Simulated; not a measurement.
# Rh: biaxial against axial strain

Aim: for Rh, strain the cell in the xy plane and along z independently.

Computed with an electronic-structure code (DFT PBE, scalar-relativistic, plane waves, PAW, unless a step's input says otherwise).

## (1) The system as given

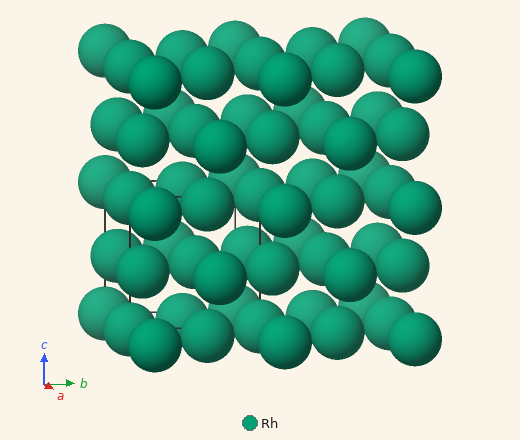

Start, viewed slightly off an axis; rhodium teal. 2×2×2 cells are drawn. Atoms on the faces are drawn again on the opposite ones. The cell drawn here is the conventional one.

As a file:

```cif
data_structure
_symmetry_space_group_name_H-M 'Fm-3m'
_symmetry_Int_Tables_number 225
_cell_length_a 3.8031
_cell_length_b 3.8031
_cell_length_c 3.8031
_cell_angle_alpha 90.000
_cell_angle_beta 90.000
_cell_angle_gamma 90.000
_cell_volume 55.01
loop_
_atom_site_label
_atom_site_type_symbol
_atom_site_symmetry_multiplicity
_atom_site_Wyckoff_symbol
_atom_site_fract_x
_atom_site_fract_y
_atom_site_fract_z
_atom_site_occupancy
Rh1 Rh 4 a 0.00000 0.00000 0.00000 1
```

No relaxation comes first: the listed cell is the starting point.

## (2) Zero of energy

Reference values: F = -6402.8915 eV; pressure 5.82 GPa; largest force 0.000 eV/Å; gap on the mesh none (metal). It was computed beforehand with the settings of the runs below.

## (3) The scan: biaxial against axial strain

The cell is strained by p along both x and y and by q along z, with fractional coordinates fixed.

## (4) Point p = -0.050, q = -0.050

Contents of input.yaml:

```yaml
crystal:
  lattice:
    - [0.0, 1.8064725, 1.8064725]
    - [1.8064725, 0.0, 1.8064725]
    - [1.8064725, 1.8064725, 0.0]
  atoms:
    - { symbol: Rh, position: [0.0, 0.0, 0.0] }
basis:
  ecutwfc: 420
kpoints:
  mp_grid: { grid: [22, 22, 22] }
hamiltonian:
  xc: pbe
scf:
  occupations: { method: gaussian, width: 0.15 }
output:
  forces: true
  stress: true
  eigenvalues: true
```

On the command line:

```sh
dft run input.yaml --threads 1 --pin off --max-ram 2560MiB --backend cpu --events-out ev --progress --plain --runs-dir out
```

Standard output (excerpt; [...] marks lines left out):

```text
Warning: RAYON_NUM_THREADS=1 ignored (pool sized by the plan → 1); use --threads N
[...]
Pseudopotentials: kind: paw
Pseudopotential: Rh, paw, valence charge 17, recommended cutoff 420 eV (normal), Rh.paw
Functional definition: PBE
[...]
Crystal: 1 atoms, lattice volume = 11.790 Å³
Basis set: ecut = 420 eV, 259 PW (Γ), exchange–correlation on 36×36×36 points (8 copies of the dense FFT grid, shifted against one another)
Bands: 13, of which v1, the nominal top of the filled ones, is band 9 counted from 1 (8 counted from 0)
Symmetry: 48 space group operations
Space group: Fm-3m (ITA 225), of the structure as read, at distance tolerance 2.3e-5 Å
k-points: 328 of 10648
[...]
SCF iter   1: F=—  HF=-6402.479868 eV  |F-HF|=—  |Δ(HF+E_count)|=         —  Δρ=3.58e-3  dr2=4.28e-4  ethr=1.77e-3  ⟨swp⟩=5.0  Hψ=23305  notcnv=0
[...]
SCF iter   6: F=-6402.480313 eV  HF=-6402.480313 eV  |F-HF|=3.89e-10  |Δ(HF+E_count)|=   1.06e-9  Δρ=3.33e-6  dr2=7.90e-10  ethr=5.64e-11  ⟨swp⟩=2.2  Hψ=13623  notcnv=0
[...]
SCF converged after 6 iterations
Free energy (F): -6402.480313 eV
[...]
E sigma→0 (E₀):  -6402.474372 eV
Entropy (-TS):   -0.011881 eV (-11.881 meV/atom)
Fermi energy:    27.170045 eV
[...]
--- Forces (eV/Å), atoms counted from 1 ---
  atom   1  Rh    -0.00000000     0.00000000     0.00000000
[...]
--- Stress (GPa, compression-positive) ---
       70.463119       0.000000       0.000000
       -0.000000      70.463119       0.000000
       -0.000000      -0.000000      70.463119
  P = ⅓ Tr σ = 70.4631 GPa (704.631 kbar)
--- Band table (eV; the first three rows and the last of 328) ---
  k-point 0: bands = ["-52.2460", "-19.4565", "-19.4565", "-19.4565", "18.0533", "23.2629", "23.2629", "23.2629", "25.9193", "25.9193", "42.6783", "48.8468", "48.8468"]
[...]
```

Wall time 3.5 s (1 thread of Arm Neoverse V1, shared host); peak memory 0.32 GiB.

## (5) p = -0.050, q = 0.000

input.yaml, as its differences from that of step 4:

```diff
@@ -2,4 +2,4 @@
   lattice:
-    - [0.0, 1.8064725, 1.8064725]
-    - [1.8064725, 0.0, 1.8064725]
+    - [0.0, 1.8064725, 1.90155]
+    - [1.8064725, 0.0, 1.90155]
     - [1.8064725, 1.8064725, 0.0]
```

On the command line:

```sh
dft run input.yaml --threads 1 --pin off --max-ram 2560MiB --backend cpu --events-out ev --progress --plain --runs-dir out
```

Standard output (excerpt; [...] marks lines left out):

```text
Warning: RAYON_NUM_THREADS=1 ignored (pool sized by the plan → 1); use --threads N
[...]
[... 3 set-up lines as earlier in the session ...]
[...]
Crystal: 1 atoms, lattice volume = 12.411 Å³
Basis set: ecut = 420 eV, 259 PW (Γ), exchange–correlation on 36×36×36 points (8 copies of the dense FFT grid, shifted against one another)
Bands: 13, of which v1, the nominal top of the filled ones, is band 9 counted from 1 (8 counted from 0)
Symmetry: 16 space group operations
Space group: I4/mmm (ITA 139), of the structure as read, at distance tolerance 2.3e-5 Å
k-points: 834 of 10648
[...]
SCF iter   1: F=—  HF=-6402.675912 eV  |F-HF|=—  |Δ(HF+E_count)|=         —  Δρ=3.61e-3  dr2=4.66e-4  ethr=1.77e-3  ⟨swp⟩=4.9  Hψ=59247  notcnv=0
[...]
SCF iter   6: F=-6402.676337 eV  HF=-6402.676337 eV  |F-HF|=1.82e-12  |Δ(HF+E_count)|=   2.53e-9  Δρ=8.09e-7  dr2=2.16e-11  ethr=3.94e-11  ⟨swp⟩=1.5  Hψ=34325  notcnv=0
[...]
SCF converged after 6 iterations
Free energy (F): -6402.676337 eV
[...]
E sigma→0 (E₀):  -6402.670046 eV
Entropy (-TS):   -0.012582 eV (-12.582 meV/atom)
Fermi energy:    25.489454 eV
[...]
--- Forces (eV/Å), atoms counted from 1 ---
  atom   1  Rh     0.00000000     0.00000000     0.00000000
[...]
--- Stress (GPa, compression-positive) ---
       50.160158       0.000000       0.000000
        0.000000      50.160158       0.000000
        0.000000       0.000000      32.643267
  P = ⅓ Tr σ = 44.3212 GPa (443.212 kbar)
--- Band table (eV; the first three rows and the last of 834) ---
  k-point 0: bands = ["-53.7230", "-21.0567", "-21.0214", "-21.0214", "16.7667", "21.4633", "22.1201", "22.1201", "23.9139", "24.7242", "41.1795", "45.8891", "47.6174"]
[...]
```

Wall time 8.4 s (1 thread of Arm Neoverse V1, shared host); peak memory 0.4 GiB.

## (6) p = -0.050, q = 0.050

input.yaml, as its differences from that of step 5:

```diff
@@ -2,4 +2,4 @@
   lattice:
-    - [0.0, 1.8064725, 1.90155]
-    - [1.8064725, 0.0, 1.90155]
+    - [0.0, 1.8064725, 1.9966275]
+    - [1.8064725, 0.0, 1.9966275]
     - [1.8064725, 1.8064725, 0.0]
```

On the command line:

```sh
dft run input.yaml --threads 1 --pin off --max-ram 2560MiB --backend cpu --events-out ev --progress --plain --runs-dir out
```

Standard output (excerpt; [...] marks lines left out):

```text
[...]
SCF converged after 6 iterations
Free energy (F): -6402.746461 eV
[...]
E sigma→0 (E₀):  -6402.739437 eV
Entropy (-TS):   -0.014049 eV (-14.049 meV/atom)
Fermi energy:    23.963152 eV
[...]
--- Forces (eV/Å), atoms counted from 1 ---
  atom   1  Rh     0.00000000     0.00000000     0.00000000
[...]
--- Stress (GPa, compression-positive) ---
       35.480131       0.000000       0.000000
        0.000000      35.480131       0.000000
        0.000000       0.000000       5.240196
  P = ⅓ Tr σ = 25.4002 GPa (254.002 kbar)
--- Band table (eV; the first three rows and the last of 834) ---
  k-point 0: bands = ["-55.0597", "-22.4903", "-22.4262", "-22.4262", "15.6206", "19.8613", "21.1034", "21.1034", "22.0975", "23.5965", "39.8829", "43.3648", "46.4201"]
[...]
```

It took 9.2 s on 1 thread of Arm Neoverse V1, shared host; peak memory 0.41 GiB.

## (7) p = 0.000, q = -0.050

input.yaml, as its differences from that of step 6:

```diff
@@ -2,5 +2,5 @@
   lattice:
-    - [0.0, 1.8064725, 1.9966275]
-    - [1.8064725, 0.0, 1.9966275]
-    - [1.8064725, 1.8064725, 0.0]
+    - [0.0, 1.90155, 1.8064725]
+    - [1.90155, 0.0, 1.8064725]
+    - [1.90155, 1.90155, 0.0]
   atoms:
```

On the command line:

```sh
dft run input.yaml --threads 1 --pin off --max-ram 2560MiB --backend cpu --events-out ev --progress --plain --runs-dir out
```

Standard output (excerpt; [...] marks lines left out):

```text
[...]
SCF converged after 6 iterations
Free energy (F): -6402.812871 eV
[...]
E sigma→0 (E₀):  -6402.805966 eV
Entropy (-TS):   -0.013809 eV (-13.809 meV/atom)
Fermi energy:    23.892891 eV
[...]
--- Forces (eV/Å), atoms counted from 1 ---
  atom   1  Rh     0.00000000     0.00000000     0.00000000
[...]
--- Stress (GPa, compression-positive) ---
       18.393842       0.000000       0.000000
        0.000000      18.393842      -0.000000
        0.000000       0.000000      32.091564
  P = ⅓ Tr σ = 22.9597 GPa (229.597 kbar)
--- Band table (eV; the first three rows and the last of 834) ---
  k-point 0: bands = ["-55.1376", "-22.5439", "-22.5439", "-22.5130", "15.5586", "20.3948", "20.3948", "20.9596", "22.4634", "23.1568", "39.6834", "44.6876", "44.6876"]
[...]
```

Wall time 8.8 s (1 thread of Arm Neoverse V1, shared host); peak memory 0.41 GiB.

## (8) Point p = 0.000, q = 0.050

input.yaml, as its differences from that of step 7:

```diff
@@ -2,4 +2,4 @@
   lattice:
-    - [0.0, 1.90155, 1.8064725]
-    - [1.90155, 0.0, 1.8064725]
+    - [0.0, 1.90155, 1.9966275]
+    - [1.90155, 0.0, 1.9966275]
     - [1.90155, 1.90155, 0.0]
```

On the command line:

```sh
dft run input.yaml --threads 1 --pin off --max-ram 2560MiB --backend cpu --events-out ev --progress --plain --runs-dir out
```

Standard output (excerpt; [...] marks lines left out):

```text
[...]
SCF converged after 6 iterations
Free energy (F): -6402.873096 eV
[...]
E sigma→0 (E₀):  -6402.864924 eV
Entropy (-TS):   -0.016344 eV (-16.344 meV/atom)
Fermi energy:    21.011764 eV
[...]
--- Forces (eV/Å), atoms counted from 1 ---
  atom   1  Rh     0.00000000     0.00000000     0.00000000
[...]
--- Stress (GPa, compression-positive) ---
       -2.628775       0.000000       0.000000
        0.000000      -2.628775       0.000000
        0.000000      -0.000000     -13.289620
  P = ⅓ Tr σ = -6.1824 GPa (-61.824 kbar)
--- Band table (eV; the first three rows and the last of 834) ---
  k-point 0: bands = ["-57.7133", "-25.2557", "-25.2311", "-25.2311", "13.4126", "17.8366", "18.3470", "18.3470", "19.7787", "20.3865", "36.8975", "41.0632", "42.3943"]
[...]
```

Wall time 9.2 s (1 thread of Arm Neoverse V1, shared host); peak memory 0.42 GiB.

## (9) At p = 0.050, q = -0.050

input.yaml, as its differences from that of step 8:

```diff
@@ -2,5 +2,5 @@
   lattice:
-    - [0.0, 1.90155, 1.9966275]
-    - [1.90155, 0.0, 1.9966275]
-    - [1.90155, 1.90155, 0.0]
+    - [0.0, 1.9966275, 1.8064725]
+    - [1.9966275, 0.0, 1.8064725]
+    - [1.9966275, 1.9966275, 0.0]
   atoms:
```

On the command line:

```sh
dft run input.yaml --threads 1 --pin off --max-ram 2560MiB --backend cpu --events-out ev --progress --plain --runs-dir out
```

Standard output (excerpt; [...] marks lines left out):

```text
[...]
SCF converged after 6 iterations
Free energy (F): -6402.830882 eV
[...]
E sigma→0 (E₀):  -6402.822284 eV
Entropy (-TS):   -0.017196 eV (-17.196 meV/atom)
Fermi energy:    21.064896 eV
[...]
--- Forces (eV/Å), atoms counted from 1 ---
  atom   1  Rh    -0.00000000     0.00000000     0.00000000
[...]
--- Stress (GPa, compression-positive) ---
      -10.888985       0.000000       0.000000
        0.000000     -10.888985       0.000000
        0.000000       0.000000       7.625563
  P = ⅓ Tr σ = -4.7175 GPa (-47.175 kbar)
--- Band table (eV; the first three rows and the last of 834) ---
  k-point 0: bands = ["-57.6362", "-25.1766", "-25.1766", "-25.1243", "13.4651", "17.9750", "17.9750", "18.8955", "19.5488", "20.6562", "37.0987", "41.0876", "41.0876"]
[...]
```

It took 9.5 s on 1 thread of Arm Neoverse V1, shared host; peak memory 0.42 GiB.

## (10) Point p = 0.050, q = 0.000

input.yaml, as its differences from that of step 9:

```diff
@@ -2,4 +2,4 @@
   lattice:
-    - [0.0, 1.9966275, 1.8064725]
-    - [1.9966275, 0.0, 1.8064725]
+    - [0.0, 1.9966275, 1.90155]
+    - [1.9966275, 0.0, 1.90155]
     - [1.9966275, 1.9966275, 0.0]
```

On the command line:

```sh
dft run input.yaml --threads 1 --pin off --max-ram 2560MiB --backend cpu --events-out ev --progress --plain --runs-dir out
```

Standard output (excerpt; [...] marks lines left out):

```text
Warning: RAYON_NUM_THREADS=1 ignored (pool sized by the plan → 1); use --threads N
[...]
[... 3 set-up lines as earlier in the session ...]
[...]
Crystal: 1 atoms, lattice volume = 15.161 Å³
Basis set: ecut = 420 eV, 315 PW (Γ), exchange–correlation on 40×40×40 points (8 copies of the dense FFT grid, shifted against one another)
Bands: 13, of which v1, the nominal top of the filled ones, is band 9 counted from 1 (8 counted from 0)
[... 1 set-up line as earlier in the session ...]
Space group: I4/mmm (ITA 139), of the structure as read, at distance tolerance 2.5e-5 Å
k-points: 834 of 10648
[...]
SCF iter   1: F=—  HF=-6402.823340 eV  |F-HF|=—  |Δ(HF+E_count)|=         —  Δρ=3.44e-3  dr2=2.45e-4  ethr=1.77e-3  ⟨swp⟩=4.7  Hψ=58953  notcnv=0
[...]
SCF iter   6: F=-6402.823293 eV  HF=-6402.823293 eV  |F-HF|=9.04e-9  |Δ(HF+E_count)|=   2.56e-8  Δρ=1.18e-5  dr2=1.51e-8  ethr=5.83e-10  ⟨swp⟩=2.7  Hψ=33504  notcnv=0
[...]
SCF converged after 6 iterations
Free energy (F): -6402.823293 eV
[...]
E sigma→0 (E₀):  -6402.814327 eV
Entropy (-TS):   -0.017931 eV (-17.931 meV/atom)
Fermi energy:    19.708058 eV
[...]
--- Forces (eV/Å), atoms counted from 1 ---
  atom   1  Rh     0.00000000     0.00000000    -0.00000000
[...]
--- Stress (GPa, compression-positive) ---
      -18.565220       0.000000       0.000000
        0.000000     -18.565220      -0.000000
        0.000000      -0.000000     -10.043436
  P = ⅓ Tr σ = -15.7246 GPa (-157.246 kbar)
--- Band table (eV; the first three rows and the last of 834) ---
  k-point 0: bands = ["-58.8803", "-26.4643", "-26.4643", "-26.4407", "12.4582", "16.9379", "16.9379", "17.3779", "18.5825", "19.1081", "35.6078", "39.9734", "39.9734"]
[...]
```

Wall time 9.3 s (1 thread of Arm Neoverse V1, shared host); peak memory 0.43 GiB.

## (11) At p = 0.050, q = 0.050

input.yaml, as its differences from that of step 10:

```diff
@@ -2,4 +2,4 @@
   lattice:
-    - [0.0, 1.9966275, 1.90155]
-    - [1.9966275, 0.0, 1.90155]
+    - [0.0, 1.9966275, 1.9966275]
+    - [1.9966275, 0.0, 1.9966275]
     - [1.9966275, 1.9966275, 0.0]
@@ -19 +19,5 @@
   eigenvalues: true
+  write_density: true
+  write_potential: true
+  elf: true
+  volumetric_format: npy
```

On the command line:

```sh
dft run input.yaml --threads 1 --pin off --max-ram 2560MiB --backend cpu --events-out ev --progress --plain --runs-dir out
```

Standard output (excerpt; [...] marks lines left out):

```text
[...]
SCF converged after 6 iterations
Free energy (F): -6402.743155 eV
[...]
E sigma→0 (E₀):  -6402.733437 eV
Entropy (-TS):   -0.019437 eV (-19.437 meV/atom)
Fermi energy:    18.472780 eV
[...]
--- Forces (eV/Å), atoms counted from 1 ---
  atom   1  Rh    -0.00000000     0.00000000    -0.00000000
[...]
--- Stress (GPa, compression-positive) ---
      -23.089072      -0.000000       0.000000
        0.000000     -23.089072      -0.000000
        0.000000       0.000000     -23.089072
  P = ⅓ Tr σ = -23.0891 GPa (-230.891 kbar)
--- Band table (eV; the first three rows and the last of 328) ---
  k-point 0: bands = ["-59.9966", "-27.6156", "-27.6156", "-27.6156", "11.5584", "16.0284", "16.0284", "16.0284", "17.6792", "17.6792", "34.3205", "38.8990", "38.8990"]
[...]
```

It took 4.9 s on 1 thread of Arm Neoverse V1, shared host; peak memory 0.34 GiB.

Axes a, b and c in the maps are those of this run's conventional cell (a, b, c = 3.993, 3.993, 3.993 Å).

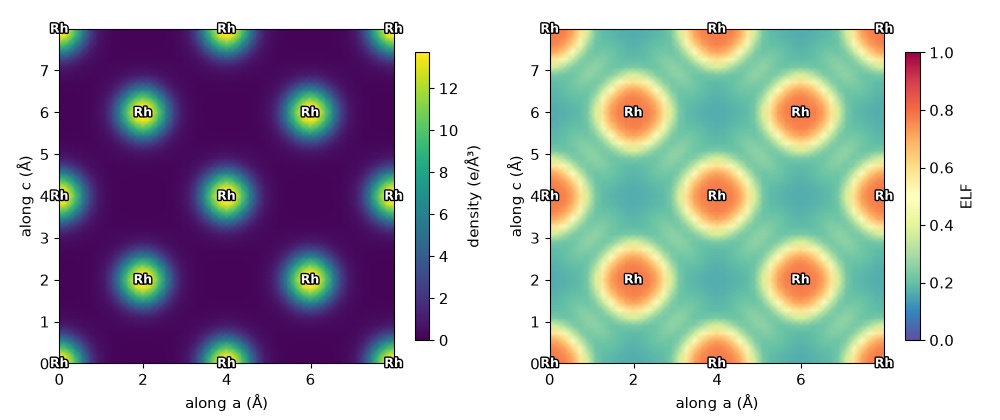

Density (left) and ELF (right) in a lattice plane of the grid's cell (edges 3.99 and 3.99 Å, at 0.000 of the third edge), which holds Rh. Only atoms in the plane are labelled; the density scale stops at 13.71 e/Å³. Both are smooth fields of the valence electrons: close to the nuclei they are not physical.

## (12) p = -0.050, q = -0.025

Contents of input.yaml:

```yaml
crystal:
  lattice:
    - [0.0, 1.8064725, 1.85401125]
    - [1.8064725, 0.0, 1.85401125]
    - [1.8064725, 1.8064725, 0.0]
  atoms:
    - { symbol: Rh, position: [0.0, 0.0, 0.0] }
basis:
  ecutwfc: 420
kpoints:
  mp_grid: { grid: [22, 22, 22] }
hamiltonian:
  xc: pbe
scf:
  occupations: { method: gaussian, width: 0.15 }
output:
  forces: true
  stress: true
  eigenvalues: true
```

On the command line:

```sh
dft run input.yaml --threads 1 --pin off --max-ram 2560MiB --backend cpu --events-out ev --progress --plain --runs-dir out
```

Standard output (excerpt; [...] marks lines left out):

```text
[...]
SCF converged after 6 iterations
Free energy (F): -6402.596609 eV
[...]
E sigma→0 (E₀):  -6402.590471 eV
Entropy (-TS):   -0.012277 eV (-12.277 meV/atom)
Fermi energy:    26.309137 eV
[...]
--- Forces (eV/Å), atoms counted from 1 ---
  atom   1  Rh     0.00000000     0.00000000     0.00000000
[...]
--- Stress (GPa, compression-positive) ---
       59.474285       0.000000       0.000000
        0.000000      59.474285       0.000000
        0.000000       0.000000      50.137016
  P = ⅓ Tr σ = 56.3619 GPa (563.619 kbar)
--- Band table (eV; the first three rows and the last of 834) ---
  k-point 0: bands = ["-53.0031", "-20.2787", "-20.2605", "-20.2605", "17.3910", "22.3364", "22.6739", "22.6739", "24.8929", "25.3130", "41.9010", "47.3050", "48.2270"]
[...]
```

Run time: 8.2 s. Hardware: 1 thread of Arm Neoverse V1, shared host; peak memory 0.4 GiB.

## (13) p = -0.050, q = 0.025

input.yaml, as its differences from that of step 12:

```diff
@@ -2,4 +2,4 @@
   lattice:
-    - [0.0, 1.8064725, 1.85401125]
-    - [1.8064725, 0.0, 1.85401125]
+    - [0.0, 1.8064725, 1.94908875]
+    - [1.8064725, 0.0, 1.94908875]
     - [1.8064725, 1.8064725, 0.0]
@@ -19 +19,5 @@
   eigenvalues: true
+  write_density: true
+  write_potential: true
+  elf: true
+  volumetric_format: npy
```

On the command line:

```sh
dft run input.yaml --threads 1 --pin off --max-ram 2560MiB --backend cpu --events-out ev --progress --plain --runs-dir out
```

Standard output (excerpt; [...] marks lines left out):

```text
[...]
SCF converged after 6 iterations
Free energy (F): -6402.724665 eV
[...]
E sigma→0 (E₀):  -6402.718127 eV
Entropy (-TS):   -0.013076 eV (-13.076 meV/atom)
Fermi energy:    24.708419 eV
[...]
--- Forces (eV/Å), atoms counted from 1 ---
  atom   1  Rh     0.00000000     0.00000000    -0.00000000
[...]
--- Stress (GPa, compression-positive) ---
       42.275211       0.000000       0.000000
        0.000000      42.275211      -0.000000
        0.000000       0.000000      17.687951
  P = ⅓ Tr σ = 34.0795 GPa (340.795 kbar)
--- Band table (eV; the first three rows and the last of 834) ---
  k-point 0: bands = ["-54.4077", "-21.7933", "-21.7420", "-21.7420", "16.1775", "20.6398", "21.5977", "21.5977", "22.9823", "24.1525", "40.5083", "44.5784", "47.0157"]
[...]
```

Wall time 12 s (1 thread of Arm Neoverse V1, shared host); peak memory 0.41 GiB.

The maps below are laid out on this run's own conventional cell (a, b, c = 2.555, 2.555, 3.898 Å).

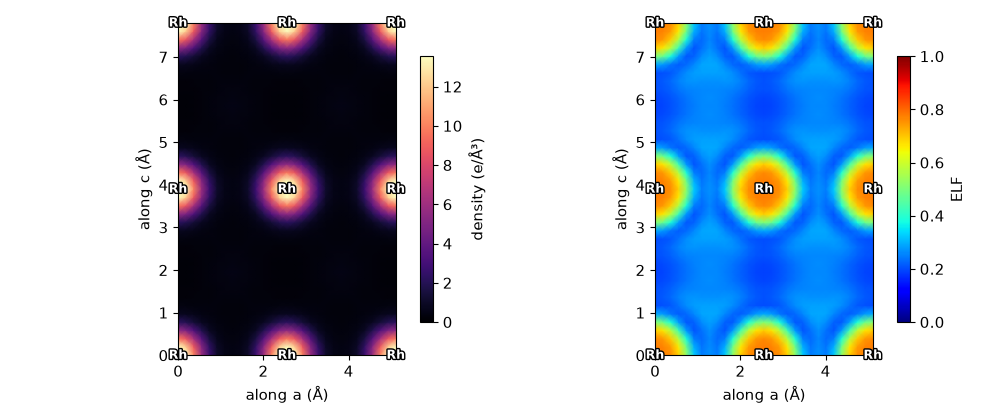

Density (left) and ELF (right) in a lattice plane of the grid's cell (edges 2.55 and 3.90 Å, at 0.000 of the third edge), which holds Rh. Only atoms in the plane are labelled; the density scale stops at 13.55 e/Å³. Both are smooth fields of the valence electrons: close to the nuclei they are not physical.

## (14) At p = -0.025, q = -0.050

Contents of input.yaml:

```yaml
crystal:
  lattice:
    - [0.0, 1.85401125, 1.8064725]
    - [1.85401125, 0.0, 1.8064725]
    - [1.85401125, 1.85401125, 0.0]
  atoms:
    - { symbol: Rh, position: [0.0, 0.0, 0.0] }
basis:
  ecutwfc: 420
kpoints:
  mp_grid: { grid: [22, 22, 22] }
hamiltonian:
  xc: pbe
scf:
  occupations: { method: gaussian, width: 0.15 }
output:
  forces: true
  stress: true
  eigenvalues: true
```

On the command line:

```sh
dft run input.yaml --threads 1 --pin off --max-ram 2560MiB --backend cpu --events-out ev --progress --plain --runs-dir out
```

Standard output (excerpt; [...] marks lines left out):

```text
Warning: RAYON_NUM_THREADS=1 ignored (pool sized by the plan → 1); use --threads N
[...]
[... 3 set-up lines as earlier in the session ...]
[...]
Crystal: 1 atoms, lattice volume = 12.419 Å³
Basis set: ecut = 420 eV, 259 PW (Γ), exchange–correlation on 36×36×36 points (8 copies of the dense FFT grid, shifted against one another)
Bands: 13, of which v1, the nominal top of the filled ones, is band 9 counted from 1 (8 counted from 0)
[... 2 set-up lines as earlier in the session ...]
k-points: 834 of 10648
[...]
SCF iter   1: F=—  HF=-6402.695489 eV  |F-HF|=—  |Δ(HF+E_count)|=         —  Δρ=3.54e-3  dr2=4.92e-4  ethr=1.77e-3  ⟨swp⟩=4.9  Hψ=59152  notcnv=0
[...]
SCF iter   6: F=-6402.695883 eV  HF=-6402.695883 eV  |F-HF|=1.18e-11  |Δ(HF+E_count)|=   1.90e-9  Δρ=1.07e-6  dr2=5.55e-11  ethr=2.99e-11  ⟨swp⟩=1.7  Hψ=34529  notcnv=0
[...]
SCF converged after 6 iterations
Free energy (F): -6402.695883 eV
[...]
E sigma→0 (E₀):  -6402.689491 eV
Entropy (-TS):   -0.012784 eV (-12.784 meV/atom)
Fermi energy:    25.470218 eV
[...]
--- Forces (eV/Å), atoms counted from 1 ---
  atom   1  Rh     0.00000000     0.00000000     0.00000000
[...]
--- Stress (GPa, compression-positive) ---
       40.867838       0.000000       0.000000
        0.000000      40.867838       0.000000
        0.000000       0.000000      49.108810
  P = ⅓ Tr σ = 43.6148 GPa (436.148 kbar)
--- Band table (eV; the first three rows and the last of 834) ---
  k-point 0: bands = ["-53.7445", "-21.0625", "-21.0625", "-21.0457", "16.7497", "21.7666", "21.7666", "22.0795", "24.1167", "24.5048", "41.1245", "46.6915", "46.6915"]
[...]
```

Run time: 8.2 s. Hardware: 1 thread of Arm Neoverse V1, shared host; peak memory 0.4 GiB.

(Continued in part 2 of 2.)
